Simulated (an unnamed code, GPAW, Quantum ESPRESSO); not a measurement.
# Monolayer T-CdI2: surface electronic structure

Aim: the bands that angle-resolved photoemission would see on monolayer T-CdI2, and the vacuum level.

Calculated with the unnamed code, Quantum ESPRESSO 7.5 and GPAW 26.7.0; DFT, PBEsol, plane-wave PAW, default files, scalar-relativistic, in the first sound run; inputs show where later runs differ.

### 1. Set-up

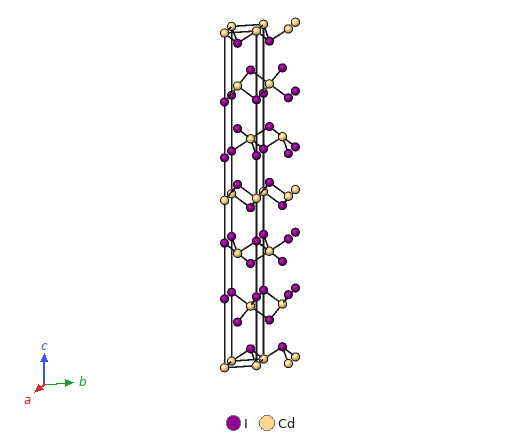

The starting structure, seen slightly off an axis (iodine purple, cadmium orange). 1×2×1 cells are drawn. This picture shows the conventional cell, with its axes. Bonds to atoms that aren't drawn are left out. Some periodic images of atoms are drawn too.

### 2. The crystal that the slab is cut from

The crystal itself, as given and without relaxation, is the reference for what the surface changes.

input.yaml reads:

```yaml
crystal:
  lattice:
    - [2.1478855985, 1.2400823285, 14.5999310998]
    - [-2.1478855985, 1.2400823285, 14.5999310998]
    - [0.0, -2.480164657, 14.5999310998]
  atoms:
    - { symbol: I, position: [0.62755627, 0.62755627, 0.62755627] }
    - { symbol: I, position: [0.20577594, 0.20577594, 0.20577594] }
    - { symbol: I, position: [0.37244373, 0.37244373, 0.37244373] }
    - { symbol: I, position: [0.79422406, 0.79422406, 0.79422406] }
    - { symbol: Cd, position: [0.5, 0.5, 0.5] }
    - { symbol: Cd, position: [0.0, 0.0, 0.0] }
kpoints:
  mp_grid: { grid: [6, 6, 6] }
scf:
  occupations: { method: fermi_dirac, width: 0.02 }
  n_extra_bands: 4
hamiltonian:
  xc: pbesol
  pseudopotentials: { kind: paw }
output:
  forces: true
  stress: true
```

Command:

```
dft run input.yaml --threads 8 --pin off --max-ram 14336MiB --backend cpu --events-out ev --progress --plain --runs-dir out
```

Numbers of over 12 decimals in the logs are rounded to 6 here.

The log of the run:

```text
basis.fft_grid_basis auto: the FFT boxes are laid along the combinations [[1, 0, -1], [0, 1, -1], [0, 0, 1]] of the cell's own vectors, 4.296, 4.296 and 14.809 Å long. The dense box has 30×30×100 points. Along the cell's own vectors, as sized, it would have 100×100×100, 11.11 times as many. Of the 12 symmetry operations that the crystal satisfies within crystal.symmetry.tolerance (time reversal apart; of a slab, thos [...]
scf.n_extra_bands = 4 over 54 filled bands (N_el = 108.0): the run solves 58 bands
Engine: dft, aarch64-unknown-linux-gnu
Pseudopotentials: kind: paw
Pseudopotential: I, paw, valence charge 17, recommended cutoff 420 eV (normal), I.paw
Pseudopotential: Cd, paw, valence charge 20, recommended cutoff 420 eV (normal), Cd.paw
Functional definition: PBEsol
  exchange = pbesol_x
  correlation = pbesol_c
Crystal: 6 atoms, lattice volume = 233.326 Å³
Basis set: ecut = 420 eV, 4561 PW (Γ), FFT grids on a1−a3, a2−a3, a3, exchange–correlation on 60×60×200 points (8 copies of the dense FFT grid, shifted against one another)
Bands: 58, of which v1, the nominal top of the filled ones, is band 54 counted from 1 (53 counted from 0)
Symmetry: 12 space group operations
Space group: R-3m (ITA 166), of the structure as read, at distance tolerance 6.2e-5 Å
k-points: 32 of 216
Non-local potential: I, projectors of the file, l = 0: 2, l = 1: 2, l = 2: 2, l = 3: 2
Non-local potential: Cd, projectors of the file, l = 0: 3, l = 1: 2, l = 2: 2, l = 3: 1
PAW form: soft (Blöchl's): semilocal exchange-correlation on the pseudo side does not see the compensation charge
PAW frozen core: I, regenerated for the run's functional, and the local potential with it (the file was generated under x = pbe(κ = 0.804, μ = 0.219515), c = pbe(β = 0.066725))
PAW frozen core: Cd, regenerated for the run's functional, and the local potential with it (the file was generated under x = pbe(κ = 0.804, μ = 0.219515), c = pbe(β = 0.066725))
PAW one-centre angular grid: I, 590 points (default); XC on 64 Gauss nodes
PAW one-centre angular grid: Cd, 590 points (default); XC on 64 Gauss nodes
Initial density: superposition of atomic densities (neutral atoms: chi_scale 0, normalization atom), corrected by the library's trained network
Initial wavefunctions: pseudopotential atomic-orbital guess
Functional: x = pbesol(κ = 0.804, μ = 0.123457), c = pbesol(β = 0.046)
SCF iter   1: F=—  HF=-46100.610996 eV  |F-HF|=—  |Δ(HF+E_count)|=         —  Δρ=3.07e-3  dr2=2.86e-2  ethr=1.77e-3  ⟨swp⟩=7.5  Hψ=7504  notcnv=0
preconditioner: auto → Resta (q_TF=auto, 2.400 Å⁻¹)  ε∞=4.5  [insulator: Δε(μ)=2.281 eV  Ē_g=9.411 eV  σ=0.020 eV  W_gap=1.00  n_scr=58 (ndim 8)  ℏωp=17.5 eV  f_vac=0.199  D(μ)=0.00/eV (n_scr^D=0)  ε∞_Penn≈4.5]
SCF iter   2: F=—  HF=-46100.604355 eV  |F-HF|=—  |Δ(HF+E_count)|=   6.64e-3  Δρ=1.32e-3  dr2=6.96e-3  ethr=2.65e-5  ⟨swp⟩=2.8  Hψ=3243  notcnv=0
SCF iter   3: F=—  HF=-46100.603281 eV  |F-HF|=—  |Δ(HF+E_count)|=   1.07e-3  Δρ=3.13e-4  dr2=2.36e-4  ethr=6.44e-6  ⟨swp⟩=2.1  Hψ=2557  notcnv=0
SCF iter   4: F=—  HF=-46100.603366 eV  |F-HF|=—  |Δ(HF+E_count)|=   8.44e-5  Δρ=1.33e-4  dr2=4.86e-5  ethr=2.19e-7  ⟨swp⟩=2.4  Hψ=3095  notcnv=0
SCF iter   5: F=—  HF=-46100.603125 eV  |F-HF|=—  |Δ(HF+E_count)|=   2.41e-4  Δρ=3.90e-5  dr2=6.17e-6  ethr=4.50e-8  ⟨swp⟩=2.0  Hψ=2584  notcnv=0
SCF iter   6: F=—  HF=-46100.603128 eV  |F-HF|=—  |Δ(HF+E_count)|=   2.46e-6  Δρ=1.19e-5  dr2=7.63e-7  ethr=5.71e-9  ⟨swp⟩=2.0  Hψ=2673  notcnv=0
SCF iter   7: F=-46100.603128 eV  HF=-46100.603128 eV  |F-HF|=3.54e-8  |Δ(HF+E_count)|=   5.47e-7  Δρ=3.54e-6  dr2=6.05e-8  ethr=9.26e-11  ⟨swp⟩=5.3  Hψ=6753  notcnv=0
SCF 1 converged in 7 iterations: F = -46100.603128 eV  dr2 = 6.05e-8
  greatest PAW one-centre occupation: 1.000 electrons in one spin orbital (limit 2), on the Cd atom at site 5 (counted from 0), in its partial waves of l = 0
SCF converged after 7 iterations
Free energy (F): -46100.603128 eV
Harris-Foulkes:  -46100.603128 eV  (|F-HF|=3.54e-8)
Internal energy: -46100.603128 eV  (E = F + TS)
E sigma→0 (E₀):  -46100.603128 eV
Fermi energy:    6.170898 eV
--- Per-component energies (eV) ---
  E_band       = -2632.704442
  E_kinetic    = 1763.224683
  E_local      = -18146.908353  (includes V_loc(G=0)·N_el)
  E_nonlocal   = -280.612032
  E_hartree    = 8866.163693
  E_xc         = -856.058665
  E_vxc        = -951.018047  (∫ρ·V_xc dr)
  E_paw        = -26975.474379  (= ΣΔE_a)
  E_vpaw       = -2749.710798  (= ΣTr[D̂ρ^β])
  E_aug_tail   = 0.000101  (compensation charges beyond the density's cutoff)
  E_ewald      = -10473.270664
  E_core_change = 2.332488  (= ΣΔE_core)
  E_smearing   = -0.000000  (= −TS)
  E_closure    = 0.000000  (closes the sum)
  Σ components = -46100.603128   (vs F -46100.603128, Δ=0.00e0)
--- Forces (eV/Å), atoms counted from 1 ---
  atom   1  I      0.00000000    -0.00000000     0.18128684
  atom   2  I      0.00000000     0.00000000    -0.18280353
  atom   3  I      0.00000000     0.00000000    -0.18128684
  atom   4  I      0.00000000    -0.00000000     0.18280353
  atom   5  Cd     0.00000000     0.00000000     0.00000000
  atom   6  Cd    -0.00000000     0.00000000     0.00000000
  max |Σ_I F_I| component: 5.55e-17 eV/Å
--- Stress (GPa, compression-positive) ---
       -1.350946       0.000000       0.000000
        0.000000      -1.350946       0.000000
        0.000000       0.000000      -1.112478
  P = ⅓ Tr σ = -1.2715 GPa (-12.715 kbar)
```

Run time: 2.7 s. Hardware: 8 threads of Arm Neoverse V2, shared host; peak memory 1 GiB.

The column dr2 measures how far the density is from self-consistency, as an energy; F and HF (Harris–Foulkes) agree once it is small.

Numbers from this step:

* free energy: -46100.6031 eV
* Fermi energy: 6.171 eV
* gap by band count: 2.309 eV
* symmetry operations: 12
* pressure: -1.271 GPa

Forces of up to 0.18 eV/Å remain, so this geometry is not at rest at this level.

### 3. Relaxing the atoms

System of this step: CdI2. The cell holds 3 atoms: 2 I and 1 Cd. Cell: a = 4.296 Å, b = 4.296 Å, c = 18.426 Å, α = 90.0°, β = 90.0°, γ = 120.0°. It derives from CdI2. How the cell was made: sheets cut from a layered crystal; 1 sheet. Regions: L1, 1 atom (1 I); L2, 1 atom (1 Cd); L3, 1 atom (1 I). Vacuum lies along c.

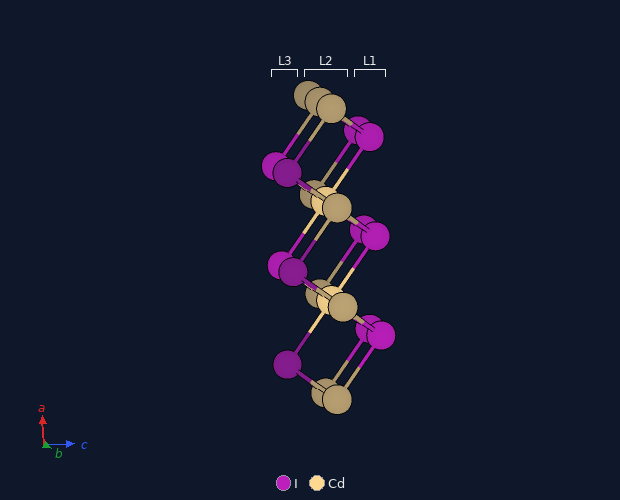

The cell of this step (iodine pink, cadmium orange). 2×1×1 cells are drawn. Some periodic images of atoms are drawn too.

The cut or typed positions aren't at rest, and spectra shift with geometry, so the relaxation comes first. A dispersion term is on.

input.yaml reads:

```yaml
crystal:
  lattice:
    - [4.295771197, 0.0, 0.0]
    - [-2.147885599, 3.720246985, 0.0]
    - [0.0, 0.0, 18.4259561762]
  atoms:
    - { symbol: I, position: [0.0, 0.0, 0.592965492] }
    - { symbol: Cd, position: [0.333333333, 0.666666667, 0.5] }
    - { symbol: I, position: [0.666666667, 0.333333333, 0.407034508] }
kpoints:
  mp_grid: { grid: [6, 6, 1] }
scf:
  occupations: { method: fermi_dirac, width: 0.02 }
  n_extra_bands: 8
hamiltonian:
  xc: pbesol
  pseudopotentials: { kind: paw }
  dispersion: d3bj
output:
  forces: true
  write_potential: true
  volumetric_format: []
relax:
  f_tol: 0.03
  max_steps: 45
```

The log of the run:

```text
[...]
Crystal: 3 atoms, lattice volume = 294.471 Å³
Basis set: ecut = 420 eV, 5719 PW (Γ), exchange–correlation on 60×60×250 points (8 copies of the dense FFT grid, shifted against one another)
Bands: 35, of which v1, the nominal top of the filled ones, is band 27 counted from 1 (26 counted from 0)
Symmetry: 12 space group operations
[...]
k-points: 7 of 36
[...]
SCF iter   1: F=—  HF=-23050.888485 eV  |F-HF|=—  |Δ(HF+E_count)|=         —  Δρ=1.91e-3  dr2=1.13e-2  ethr=1.77e-3  ⟨swp⟩=11.1  Hψ=1327  notcnv=0
[...]
SCF iter   6: F=-23050.885552 eV  HF=-23050.885552 eV  |F-HF|=2.96e-7  |Δ(HF+E_count)|=   2.96e-6  Δρ=7.15e-6  dr2=1.54e-7  ethr=1.17e-8  ⟨swp⟩=8.7  Hψ=1619  notcnv=0
SCF 1 converged in 6 iterations: F = -23050.885552 eV  dr2 = 1.54e-7
[...]
relax step   1: F+E_penalty+E_count = -23050.88555187 eV  Δ(F+E_penalty+E_count) = +0.000e0 eV  max|allowed force component| = 2.549e-1 eV/Å  Δτ_max = 0.0000 Å  (6 SCF iters, dr2 threshold 2.25e-5 eV, accepted)
[...]
iter 1 solved again at ethr=6.45e-6 eV; its pass at ethr=3.10e-3 eV (dr2=3.48e-3 eV) is discarded
SCF iter   1: F=—  HF=-23050.894967 eV  |F-HF|=—  |Δ(HF+E_count)|=         —  Δρ=1.51e-3  dr2=5.33e-3  ethr=6.45e-6  ⟨swp⟩=2.1  Hψ=1010  notcnv=0  defer=18
eigensolver tolerance schedule calibrated: the retry pair's looser diagonalisation under-reported the residual by θ = 0.35 (0.13/decade); ethr = c·dr2/N_el runs at the constant in force after the calibration composes with the one it found (an armed cap, an earlier calibration), c = 6.0e-2
[...]
SCF iter   2: F=—  HF=-23050.893742 eV  |F-HF|=—  |Δ(HF+E_count)|=   1.22e-3  Δρ=7.34e-4  dr2=9.14e-4  ethr=5.90e-6  ⟨swp⟩=2.4  Hψ=309  notcnv=0  defer=18
[...]
SCF iter   5: F=-23050.893554 eV  HF=-23050.893554 eV  |F-HF|=5.42e-8  |Δ(HF+E_count)|=   2.28e-6  Δρ=1.75e-5  dr2=7.40e-7  ethr=4.49e-9  ⟨swp⟩=10.7  Hψ=1644  notcnv=0
SCF 2 converged in 5 iterations: F = -23050.893554 eV  dr2 = 7.40e-7
  Residual-converged pass: ⟨swp⟩=1.1  Hψ=274  notcnv=0  max |occ|·‖R‖ = 7.0e-9 eV (tolerance 1.0e-8 eV)  dr2=7.40e-7  dr2_onsite=7.14e-8  max |Δocc| = 0.0e0
relax step   2: F+E_penalty+E_count = -23050.89355409 eV  Δ(F+E_penalty+E_count) = -8.002e-3 eV  max|allowed force component| = 1.740e-1 eV/Å  Δτ_max = 0.0871 Å  (5 SCF iters, dr2 threshold 4.06e-6 eV, accepted)
SCF iter   1: F=—  HF=-23050.899744 eV  |F-HF|=—  |Δ(HF+E_count)|=         —  Δρ=6.32e-4  dr2=8.54e-4  ethr=1.72e-5  ⟨swp⟩=5.7  Hψ=704  notcnv=0  defer=18
[...]
SCF iter   4: F=-23050.899332 eV  HF=-23050.899332 eV  |F-HF|=2.67e-7  |Δ(HF+E_count)|=   4.04e-6  Δρ=1.89e-5  dr2=1.06e-6  ethr=3.50e-9  ⟨swp⟩=9.0  Hψ=1709  notcnv=0
SCF 3 converged in 4 iterations: F = -23050.899332 eV  dr2 = 1.06e-6
relax step   3: F+E_penalty+E_count = -23050.89933224 eV  Δ(F+E_penalty+E_count) = -5.778e-3 eV  max|allowed force component| = 1.312e-2 eV/Å  Δτ_max = 0.0363 Å  (4 SCF iters, dr2 threshold 1.89e-6 eV, accepted)
[...]
SCF iter   3: F=-23050.899332 eV  HF=-23050.899332 eV  |F-HF|=2.64e-8  |Δ(HF+E_count)|=   2.27e-7  Δρ=3.96e-6  dr2=8.42e-8  ethr=1.85e-10  ⟨swp⟩=9.4  Hψ=1401  notcnv=0
SCF 4 converged in 3 iterations: F = -23050.899332 eV  dr2 = 8.42e-8
relax step   4: F+E_penalty+E_count = -23050.89933243 eV  Δ(F+E_penalty+E_count) = -1.840e-7 eV  max|allowed force component| = 1.302e-2 eV/Å  Δτ_max = 0.0000 Å  (3 SCF iters, accepted)
NSCF: frozen V_eff on 7 k-points
the band table was solved once a step of the walk had ended and its energy, with any forces and stress, was formed, with the checks that follow a solve (1626 applications of the Hamiltonian). They found nothing against the state; the energy, forces and stress were not computed again (output.eigenvalues in the input reference)
WARN: The output density's exchange-correlation potential varies sharply where the density is thin. Do not read a vacuum level from v_tot or v_xc, or from such a field of the output density. On a cell that repeats whose density bears no net charge and no dipole along the vacuum's axis use v_es (v_loc + v_h of the components); under efield.dipole_correction with no amplitude use v_es + v_field, which holds any externa [...]
SCF converged after 3 iterations
Free energy (F): -23050.899332 eV
[...]
Internal energy: -23050.899332 eV  (E = F + TS)
E sigma→0 (E₀):  -23050.899332 eV
Fermi energy:    -0.629680 eV
[...]
--- Forces (eV/Å), atoms counted from 1 ---
  atom   1  I     -0.00000000     0.00000000    -0.01301729
  atom   2  Cd     0.00000000     0.00000000     0.00000000
  atom   3  I      0.00000000    -0.00000000     0.01301729
  max |Σ_I F_I| component: 2.31e-18 eV/Å
--- Band table (eV; the first three rows and the last of 7) ---
  k-point 0: bands = [... 23 lower, -2.2227, -2.2227, -1.9283, -1.9283, 0.9604, 2.4682, 4.1618, 4.2375, ... 4 higher]
  k-point 1: bands = [... 23 lower, -2.5771, -2.5630, -2.4646, -1.9112, 1.4625, 3.1380, 3.8806, 4.3829, ... 4 higher]
  k-point 2: bands = [... 23 lower, -3.2546, -3.0859, -2.2940, -2.0024, 1.0173, 3.3007, 4.4008, 5.1163, ... 4 higher]
  k-point 6: bands = [... 23 lower, -4.2136, -3.8401, -2.3782, -2.3782, 1.3651, 4.4384, 4.4384, 5.7871, ... 4 higher]
--- Relaxed structure (4 steps of the walk, 4 accepted, 0 SCFs on fresh bases) ---
  F+E_penalty+E_count = -23050.89933243 eV   max|allowed force component| = 1.302e-2 eV/Å
  atoms:
    - { symbol: I, position: [-2.5236900272978943e-19, 2.523690027885371e-19, 0.590212] }
    - { symbol: Cd, position: [0.333333, 0.666667, 0.5] }
    - { symbol: I, position: [0.666667, 0.333333, 0.409788] }
```

The job ended after 2.1 s (8 threads; peak memory 0.68 GiB; 14 s of CPU time).

Step by step:

```csv
step,energy less that of the first step (eV),largest force component (eV/Å)
1,0.0000,0.2549
2,-0.0080,0.1740
3,-0.0138,0.0131
4,-0.0138,0.0130
```

Forces are held to the 12 operations that the run works with; a distortion that breaks them can't arise in this run.

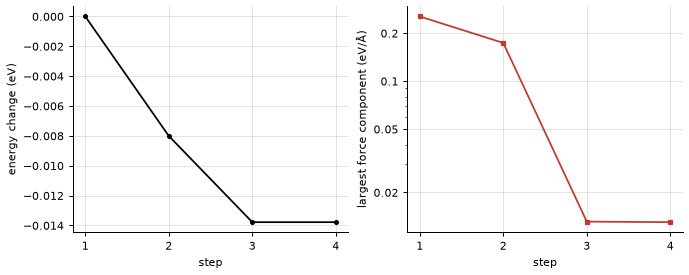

Energy and largest force along the relaxation.

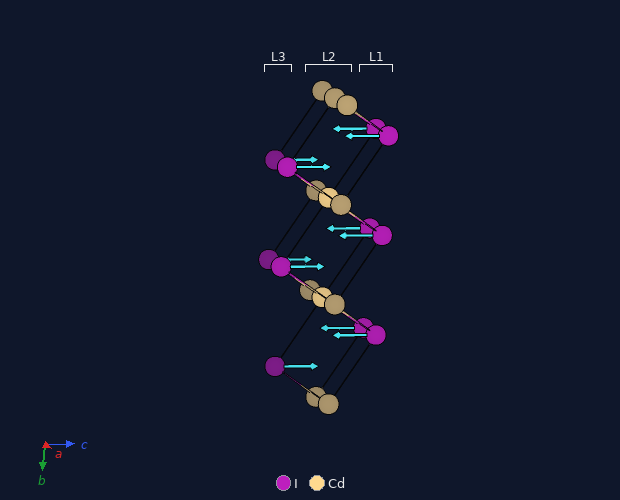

Displacements in the relaxation, exaggerated; the longest in the cell stands for 0.05 Å. 1×2×1 cells are drawn. Some periodic images of atoms are drawn too.

The atoms that moved most (Å):

```csv
atom,dx,dy,dz,length
I3,0.000,0.000,0.051,0.051
I1,0.000,0.000,-0.051,0.051
```

Final coordinates:

```xyz
3
Lattice="4.2958 0.0000 0.0000 -2.1479 3.7202 0.0000 0.0000 0.0000 18.4260" Properties=species:S:1:pos:R:3
I     0.0000    0.0000   10.8752
Cd    0.0000    2.4802    9.2130
I     2.1479    1.2401    7.5507
```

This step gave:

```yaml
free_energy: -23050.8993 eV
fermi_energy: -0.6297 eV
gap_on_the_k_mesh: 2.546 eV
ionisation_potential_upper_face: 6.426 eV
upper_vacuum_level_less_the_lowest_empty_level_kohn_sham_affinity: 3.880 eV
ionisation_potential_lower_face: 6.426 eV
```

The relaxation ends 4.6 meV an atom lower, with a largest force component of 0.013 eV/Å.

(Part 1 of 7 ends here.)

[Logs are printed without paths, hosts, clocks, repeated set-up lines and the standing remarks that a program may print on its own settings, such as how far it seeks lower states.]

[Hosts, paths, dates, database ids (printed as entryN), source tags and the programs' standing remarks are cut or masked in the printed files.]

[Maps of the electrostatic potential energy from the unnamed code leave out the sawtooth potential of an applied field or a dipole correction, so their vacuum need not be flat; work functions include it.]
